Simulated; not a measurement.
# Run report: CH$_{6}$FNOSi, molecular dynamics

The run: molecular dynamics of CH$_{6}$FNOSi. Method and program: RKS revPBE-d4/6-31G*.

The geometry comes from this level: PBE0-D4/def2-TZVP. Figures and captions count atoms from 1; the log counts them from 0 in places.

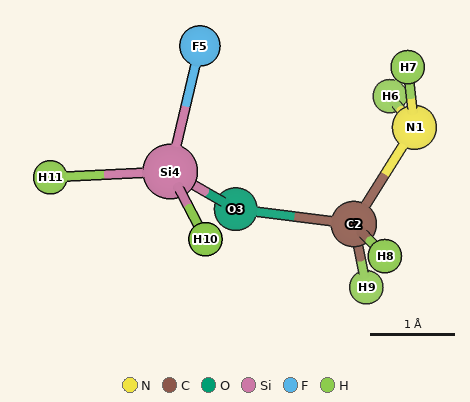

Figure 1. The input geometry (ball-and-stick view, seen at a tilt; atoms are numbered from 1 in the order of the input).

### Results in brief

```csv
quantity,value
outcome,finished
mean temperature over the second half,654 K
trajectory,"20 steps, 20 fs"
ensemble,nvt_langevin
temperature in the input,1000 K
time step,1 fs
potential energy (last step),−15263.5444 eV
mean-field energy (last step),−15262.9097 eV
dispersion energy (last step),−0.6347 eV
SCF solution under orbital rotations (last step),stable
largest force (length of the vector) (last step),3.262 eV/Å
dipole moment (last step),1.76 D
hardware,"4 threads of Arm Neoverse V2, 23 GiB of memory available, shared host"
wall time,18 s (CPU time 68 s)
peak memory,0.44 GiB
```

### Notes

So short a trajectory is not equilibrated. The logged temperature at the start can lie below the typed one, since it is counted over all degrees of freedom. The temperature stays far from the 1000 K of the thermostat over the second half: the run isn't equilibrated.

### Input file
```yaml
crystal:
  periodic: [false, false, false]
  atoms:
    - {symbol: N, position_ang: [-0.290793, 1.302366, -1.257793]}
    - {symbol: C, position_ang: [-0.687969, -0.009613, -0.899061]}
    - {symbol: O, position_ang: [-0.684923, -0.280285, 0.512027]}
    - {symbol: Si, position_ang: [0.594921, -0.831038, 1.343160]}
    - {symbol: F, position_ang: [1.747444, 0.278973, 1.410151]}
    - {symbol: H, position_ang: [-0.884656, 2.002148, -0.833465]}
    - {symbol: H, position_ang: [0.668912, 1.496190, -1.004016]}
    - {symbol: H, position_ang: [-0.036497, -0.731516, -1.403969]}
    - {symbol: H, position_ang: [-1.714173, -0.178982, -1.227695]}
    - {symbol: H, position_ang: [1.207735, -1.997282, 0.661053]}
    - {symbol: H, position_ang: [0.145300, -1.108064, 2.720307]}
basis:
  gaussian: {orbitals: "6-31G*"}
hamiltonian: {xc: {name: revPBE}, dispersion: d4}
md: {timestep: 1 fs, n_steps: 20, ensemble: nvt_langevin, temperature: 1000, initial_velocities: maxwell_boltzmann, friction: 0.01, seed: 119}
```

Launch command:
```bash
dft run in.yaml --threads 4 --pin off --events-out ev --progress --plain --max-ram 10444MiB
```

### Output
```
Functional definition: revPBE
  name "revPBE"
  cite "Zhang & Yang, Phys. Rev. Lett. 80, 890 (1998) doi:10.1103/PhysRevLett.80.890"
  cite "Perdew, Burke & Ernzerhof, Phys. Rev. Lett. 77, 3865 (1996) doi:10.1103/PhysRevLett.77.3865"
  parameter kappa = 1.245
  parameter beta = 0.06672455060314922
  exchange = pbe_x(kappa = kappa, mu = beta*pi^2/3)
  correlation = pbe_c(beta = beta)
1084 factors; their error is unknown
mean field evaluation 1: about -15255.0640 eV, gradient 6.9e1 eV
mean field evaluation 2: about -15229.4542 eV, gradient 1.3e2 eV
mean field evaluation 4: about -15263.5660 eV, gradient 1.1e1 eV
mean field evaluation 8: about -15263.7991 eV, gradient 2.3e-1 eV
mean field evaluation 16: about -15263.7186 eV, gradient 2.2e-4 eV
mean field -15263.71855715 eV, -560.9313108553 hartree, gradient 1.8e-5 eV, S^2 0.000000; 0 other end points of the search recorded, 0 dependent functions left out
the calculation of the forces begins
reference -15263.71859928 eV, -560.9313124034 hartree; 25, 25 occupied and 66, 66 virtual orbitals, 1084 factors
md step     0: t =     0.00 fs  T =   909.1 K  F+E_penalty+E_count = -15264.37506867 eV  E_kin = 1.292600 eV  (29 SCF iters)
these checks for a lower state are left out or cut short: starts, cluster_reference, orbital_swaps, neighbouring_geometries, increment
1084 factors; their error is unknown
mean field -15263.58672951 eV, -560.9264662788 hartree, gradient 1.8e-5 eV, S^2 0.000000; 0 other end points of the search recorded, 0 dependent functions left out
[... from here on the field's lines of each further geometry are left out, up to the last ...]
md step     1: t =     1.00 fs  T =   851.2 K  F+E_penalty+E_count = -15264.24295306 eV  E_kin = 1.210284 eV  (30 SCF iters, 5 dispersion substeps)
md step     2: t =     2.00 fs  T =   706.1 K  F+E_penalty+E_count = -15264.00668282 eV  E_kin = 1.004007 eV  (31 SCF iters, 5 dispersion substeps)
md step     3: t =     3.00 fs  T =   649.9 K  F+E_penalty+E_count = -15263.96766509 eV  E_kin = 0.924138 eV  (31 SCF iters, 5 dispersion substeps)
md step     4: t =     4.00 fs  T =   674.4 K  F+E_penalty+E_count = -15264.00384330 eV  E_kin = 0.958882 eV  (30 SCF iters, 5 dispersion substeps)
md step     5: t =     5.00 fs  T =   620.7 K  F+E_penalty+E_count = -15263.94276224 eV  E_kin = 0.882551 eV  (31 SCF iters, 5 dispersion substeps)
md step     6: t =     6.00 fs  T =   529.3 K  F+E_penalty+E_count = -15263.86341885 eV  E_kin = 0.752524 eV  (30 SCF iters, 5 dispersion substeps)
md step     7: t =     7.00 fs  T =   478.9 K  F+E_penalty+E_count = -15263.82401049 eV  E_kin = 0.680899 eV  (31 SCF iters, 5 dispersion substeps)
md step     8: t =     8.00 fs  T =   475.8 K  F+E_penalty+E_count = -15263.84423455 eV  E_kin = 0.676486 eV  (29 SCF iters, 5 dispersion substeps)
md step     9: t =     9.00 fs  T =   586.9 K  F+E_penalty+E_count = -15263.95427563 eV  E_kin = 0.834453 eV  (29 SCF iters, 5 dispersion substeps)
md step    10: t =    10.00 fs  T =   730.6 K  F+E_penalty+E_count = -15264.11137821 eV  E_kin = 1.038828 eV  (31 SCF iters, 5 dispersion substeps)
md step    11: t =    11.00 fs  T =   763.3 K  F+E_penalty+E_count = -15264.11121248 eV  E_kin = 1.085298 eV  (30 SCF iters, 5 dispersion substeps)
md step    12: t =    12.00 fs  T =   704.1 K  F+E_penalty+E_count = -15263.86577559 eV  E_kin = 1.001170 eV  (30 SCF iters, 5 dispersion substeps)
md step    13: t =    13.00 fs  T =   630.4 K  F+E_penalty+E_count = -15263.68901185 eV  E_kin = 0.896360 eV  (32 SCF iters, 5 dispersion substeps)
md step    14: t =    14.00 fs  T =   789.8 K  F+E_penalty+E_count = -15263.80170595 eV  E_kin = 1.123006 eV  (32 SCF iters, 5 dispersion substeps)
md step    15: t =    15.00 fs  T =   767.9 K  F+E_penalty+E_count = -15263.87333523 eV  E_kin = 1.091847 eV  (32 SCF iters, 5 dispersion substeps)
md step    16: t =    16.00 fs  T =   672.0 K  F+E_penalty+E_count = -15263.80928529 eV  E_kin = 0.955419 eV  (30 SCF iters, 5 dispersion substeps)
md step    17: t =    17.00 fs  T =   602.1 K  F+E_penalty+E_count = -15263.67977118 eV  E_kin = 0.856107 eV  (31 SCF iters, 5 dispersion substeps)
md step    18: t =    18.00 fs  T =   493.8 K  F+E_penalty+E_count = -15263.53174697 eV  E_kin = 0.702046 eV  (30 SCF iters, 5 dispersion substeps)
md step    19: t =    19.00 fs  T =   474.6 K  F+E_penalty+E_count = -15263.46077317 eV  E_kin = 0.674771 eV  (30 SCF iters, 5 dispersion substeps)
the calculation of the forces begins
reference -15262.90969531 eV, -560.9015857308 hartree; 25, 25 occupied and 66, 66 virtual orbitals, 1084 factors
1084 factors; their error is unknown
mean field evaluation 192: about -15262.9097 eV, gradient 1.6e-2 eV
mean field -15262.90965307 eV, -560.9015841786 hartree, gradient 4.9e-5 eV, S^2 0.000000; 1 other end points of the search recorded, 0 dependent functions left out
the calculation of the forces begins
reference -15262.90969531 eV, -560.9015857308 hartree; 25, 25 occupied and 66, 66 virtual orbitals, 1084 factors
md step    20: t =    20.00 fs  T =   562.0 K  F+E_penalty+E_count = -15263.54431170 eV  E_kin = 0.799072 eV  (30 SCF iters, 5 dispersion substeps)
```

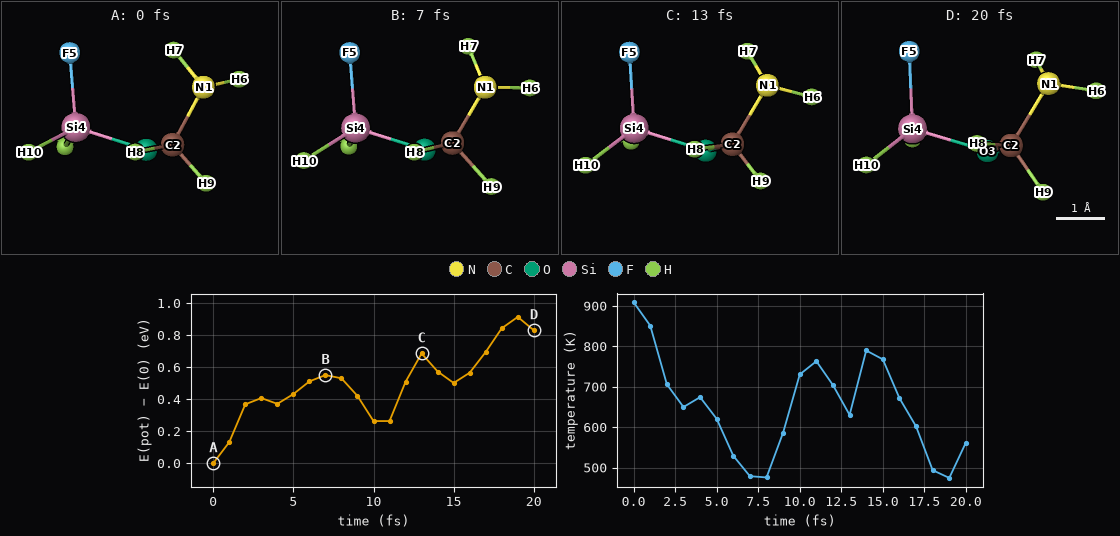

Figure 2. Frames of the molecular dynamics (ball-and-stick, seen at a tilt) above the curves, on which the letters mark them. The trajectory kept here has 21 frames over 20 fs. The temperature starts at 909 K, ranges from 475 to 909 K and averages 654 K over the second half. The potential energy ends 0.831 eV above its first value. After an unweighted best fit of the last frame on the first, the root-mean-square displacement is 0.35 Å, and H7 has moved furthest (0.77 Å).

```
Total energy: -15263.54435393 eV, -560.9249090051 hartree
Atom 0 at    -0.414818     1.397930    -1.243109 Å, force    -1.735892    -1.831853    -0.874015 eV/Å
Atom 1 at    -0.673763    -0.102342    -0.903028 Å, force    -2.440799     1.023425    -1.907485 eV/Å
Atom 2 at    -0.666766    -0.390086     0.476142 Å, force     1.024883    -0.510056     1.119747 eV/Å
Atom 3 at     0.713656    -0.940544     1.385325 Å, force    -1.363075     1.968347    -0.058921 eV/Å
Atom 4 at     1.820234     0.301368     1.315959 Å, force    -0.406548    -1.078249    -0.033858 eV/Å
Atom 5 at    -1.320808     1.906323    -1.314640 Å, force     0.150401    -0.483773    -0.038492 eV/Å
Atom 6 at    -0.093660     1.706030    -0.365656 Å, force     1.195504     0.988735     1.806787 eV/Å
Atom 7 at     0.086015    -0.576508    -1.502186 Å, force     0.806681    -0.952608     0.024215 eV/Å
Atom 8 at    -1.736870    -0.497045    -1.361871 Å, force     2.132353     1.095850     0.974445 eV/Å
Atom 9 at     1.182438    -2.215357     0.762721 Å, force     0.302151     0.023939     0.109531 eV/Å
Atom 10 at     0.223085    -0.979081     2.875460 Å, force     0.334341    -0.243756    -1.121954 eV/Å
Dipole moment:    -0.139582    -0.295724     0.166741 e Å
```

### Trajectory as extended XYZ (Å, eV, eV/Å), 9 of the 21 frames kept, from step=0 to step=20
```
11
Properties=species:S:1:pos:R:3:forces:R:3 step=0 time_fs=0.0 energy=-15264.37507 temperature=909.1
N    -0.2908    1.3024   -1.2578   -0.0385   0.1002  -0.7310
C    -0.6880   -0.0096   -0.8991    0.0362  -0.0947  -0.2649
O    -0.6849   -0.2803    0.5120   -1.0759   0.1617   0.3312
Si    0.5949   -0.8310    1.3432    0.2531  -0.6913   0.3077
F     1.7474    0.2790    1.4102    0.8378   0.8220   0.0651
H    -0.8847    2.0021   -0.8335   -0.2950   0.3638   0.2821
H     0.6689    1.4962   -1.0040    0.5002   0.0848   0.2040
H    -0.0365   -0.7315   -1.4040    0.2277  -0.2411  -0.2109
H    -1.7142   -0.1790   -1.2277   -0.3651  -0.0454  -0.1360
H     1.2077   -1.9973    0.6611    0.0853  -0.3392  -0.1425
H     0.1453   -1.1081    2.7203   -0.1660  -0.1206   0.2952
11
Properties=species:S:1:pos:R:3:forces:R:3 step=2 time_fs=2.0 energy=-15264.00668 temperature=706.1
N    -0.3099    1.3017   -1.2629    0.9170   1.6403  -0.1676
C    -0.6958   -0.0016   -0.9092    5.1528  -0.5990   1.1732
O    -0.6654   -0.2919    0.5278   -1.9323   0.6380  -0.7990
Si    0.5957   -0.8339    1.3409    0.5700  -0.6883   1.9100
F     1.7538    0.2807    1.4000    0.7146   0.6097   0.0032
H    -0.9331    2.0232   -0.9051   -0.7456  -0.0963   0.0202
H     0.5950    1.6424   -0.8848   -0.0556  -0.9276  -0.2911
H    -0.0219   -0.7696   -1.4233   -0.4935   0.7556   0.3782
H    -1.6302   -0.1615   -1.2023   -4.5836  -0.7685  -1.3701
H     1.1787   -2.0243    0.7232    0.3143  -0.6106  -0.3589
H     0.1225   -1.0924    2.7711    0.1418   0.0468  -0.4981
11
Properties=species:S:1:pos:R:3:forces:R:3 step=5 time_fs=5.0 energy=-15263.94276 temperature=620.7
N    -0.3334    1.3089   -1.2651    1.3399   3.4372   0.6888
C    -0.6776    0.0092   -0.9142   -1.1029  -1.8854   0.3064
O    -0.6507   -0.3059    0.5417   -2.2921   1.0308  -1.6070
Si    0.6048   -0.8399    1.3397    0.9383  -1.3535   2.9361
F     1.7621    0.2824    1.3851    0.6597   0.3953  -0.0875
H    -1.0544    2.0084   -1.0160   -0.3768  -0.6536  -0.2612
H     0.4850    1.7948   -0.7464   -0.7540  -1.8382  -0.9847
H    -0.0239   -0.7704   -1.4121   -0.3998   0.6686   0.1967
H    -1.7767   -0.1608   -1.2111    1.4004   0.0630   0.1702
H     1.1642   -2.1138    0.7922    0.1743  -0.0159  -0.2056
H     0.1025   -1.0691    2.8288    0.4131   0.1519  -1.1522
11
Properties=species:S:1:pos:R:3:forces:R:3 step=8 time_fs=8.0 energy=-15263.84424 temperature=475.8
N    -0.3526    1.3294   -1.2642   -1.9564   1.4506  -0.6251
C    -0.6674    0.0020   -0.9165   -3.7179  -0.5179   0.7862
O    -0.6503   -0.3182    0.5375   -1.6980   0.9375  -1.4362
Si    0.6216   -0.8531    1.3412    0.6304  -1.2245   2.2859
F     1.7712    0.2847    1.3730    0.5837   0.1659  -0.1905
H    -1.1951    1.9411   -1.1125    0.6380  -0.6858  -0.2729
H     0.3231    1.7947   -0.6944    1.4120  -0.1100   0.6379
H    -0.0458   -0.7305   -1.3812    0.7788  -0.7242  -0.7788
H    -1.8511   -0.1873   -1.2238    2.8955   0.2429   0.4267
H     1.1410   -2.1922    0.8496    0.1642   0.3921  -0.1880
H     0.1224   -1.0405    2.7902    0.2697   0.0735  -0.6452
11
Properties=species:S:1:pos:R:3:forces:R:3 step=10 time_fs=10.0 energy=-15264.11138 temperature=730.6
N    -0.3665    1.3468   -1.2677   -1.7281  -0.3000  -0.8147
C    -0.6793   -0.0084   -0.9148   -1.5463  -0.3922   0.5658
O    -0.6535   -0.3313    0.5309   -1.1988   0.8005  -1.1162
Si    0.6345   -0.8656    1.3450    0.4875  -0.6798   0.9598
F     1.7799    0.2847    1.3640    0.4794  -0.0141  -0.2439
H    -1.2496    1.8710   -1.1787    0.3624   0.1884   0.0160
H     0.2644    1.7663   -0.6281    1.2931   0.4506   0.9030
H    -0.0297   -0.7257   -1.3995    0.5054  -0.3985  -0.4669
H    -1.7646   -0.2048   -1.2063    1.1843   0.0245   0.0006
H     1.1174   -2.2218    0.8756    0.2708   0.3759  -0.2506
H     0.1586   -1.0207    2.7293   -0.1096  -0.0553   0.4472
11
Properties=species:S:1:pos:R:3:forces:R:3 step=12 time_fs=12.0 energy=-15263.86578 temperature=704.1
N    -0.3774    1.3634   -1.2733    0.6351  -0.9150   0.8873
C    -0.6884   -0.0227   -0.9100    4.3982   0.2496   0.8963
O    -0.6583   -0.3449    0.5188   -0.4882   0.5193  -0.4953
Si    0.6500   -0.8815    1.3510    0.1842   0.2237  -0.4858
F     1.7892    0.2849    1.3510    0.3482  -0.2075  -0.2676
H    -1.2803    1.8117   -1.2468   -0.3253   1.0448   0.3459
H     0.2478    1.7486   -0.5214   -0.6237  -0.1042  -0.8135
H     0.0049   -0.7176   -1.4459   -0.0831   0.1776   0.2414
H    -1.6305   -0.2377   -1.1716   -3.9936  -0.8803  -1.4622
H     1.0954   -2.2260    0.8844    0.4468   0.0556  -0.3529
H     0.2021   -1.0039    2.6922   -0.4985  -0.1637   1.5064
11
Properties=species:S:1:pos:R:3:forces:R:3 step=15 time_fs=15.0 energy=-15263.87334 temperature=767.9
N    -0.3926    1.3817   -1.2750    0.6251  -1.0626   2.2550
C    -0.6769   -0.0524   -0.8949    0.4632  -0.3013  -1.6072
O    -0.6628   -0.3681    0.5023    0.3215   0.1627   0.1416
Si    0.6741   -0.9072    1.3616   -0.7905   1.7569  -0.0237
F     1.8018    0.2861    1.3326    0.0986  -0.5357  -0.2539
H    -1.3237    1.8121   -1.3099    0.1983   0.6338   0.5393
H     0.1602    1.7166   -0.3893   -1.2837  -0.0475  -1.9245
H     0.0562   -0.6564   -1.5187   -0.2705   0.0620   0.9306
H    -1.6834   -0.3714   -1.2356    0.1310   0.3575  -0.1541
H     1.0827   -2.1961    0.8638    0.7402  -0.8238  -0.5268
H     0.2215   -0.9667    2.7470   -0.2332  -0.2019   0.6238
11
Properties=species:S:1:pos:R:3:forces:R:3 step=18 time_fs=18.0 energy=-15263.53175 temperature=493.8
N    -0.4043    1.3951   -1.2568   -1.9981  -1.7149  -0.4254
C    -0.6653   -0.0829   -0.8915   -2.5978   0.1145  -2.6453
O    -0.6674   -0.3844    0.4856    0.9052  -0.2247   0.7466
Si    0.6978   -0.9293    1.3739   -1.3572   2.3277   0.5431
F     1.8138    0.2957    1.3205   -0.2575  -0.9308  -0.1581
H    -1.3392    1.8777   -1.3228    0.8262  -0.3893   0.3142
H    -0.0094    1.6856   -0.3908    0.7964   1.1133   1.1876
H     0.0766   -0.5963   -1.5281    0.2458  -0.5938   0.5943
H    -1.7783   -0.4797   -1.3291    2.5946   1.2202   0.9261
H     1.1272   -2.1964    0.8143    0.6156  -0.6595  -0.3078
H     0.2137   -0.9532    2.8385    0.2269  -0.2627  -0.7753
11
Properties=species:S:1:pos:R:3:forces:R:3 step=20 time_fs=20.0 energy=-15263.54431 temperature=562.0
N    -0.4148    1.3979   -1.2431   -1.7359  -1.8319  -0.8740
C    -0.6738   -0.1023   -0.9030   -2.4408   1.0234  -1.9075
O    -0.6668   -0.3901    0.4761    1.0249  -0.5101   1.1197
Si    0.7137   -0.9405    1.3853   -1.3631   1.9683  -0.0589
F     1.8202    0.3014    1.3160   -0.4065  -1.0782  -0.0339
H    -1.3208    1.9063   -1.3146    0.1504  -0.4838  -0.0385
H    -0.0937    1.7060   -0.3657    1.1955   0.9887   1.8068
H     0.0860   -0.5765   -1.5022    0.8067  -0.9526   0.0242
H    -1.7369   -0.4970   -1.3619    2.1324   1.0958   0.9744
H     1.1824   -2.2154    0.7627    0.3022   0.0239   0.1095
H     0.2231   -0.9791    2.8755    0.3343  -0.2438  -1.1220
```
